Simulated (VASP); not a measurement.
# Zone-centre vibrations of AlP

AlP, cubic, space group F4̄3m (No. 216); a = 5.435 Å. Zone-centre modes computed with LDA in VASP (14 × 14 × 14 k-points), at the computed lattice constants. Each line is drawn with a width of 8 cm⁻¹, chosen for the plot; the lines are those of transverse modes, and the longitudinal ones of polar modes lie higher.

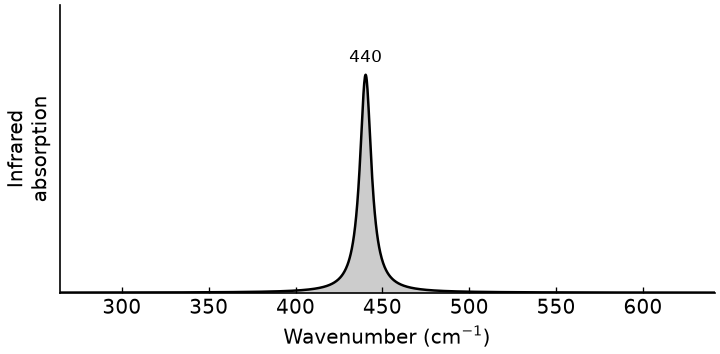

With two atoms in the primitive cell there are 3 optical modes. The two transverse ones lie at 440.3 cm⁻¹; the longitudinal one is lifted by its electric field.

The run (VASP, DFPT phonons and dielectric response, LDA, AlP, 2 atoms, k-mesh 14×14×14, cutoff 500 eV) took 2.1 min on 4 MPI ranks of Intel Xeon 6975P-C (Granite Rapids), shared host.
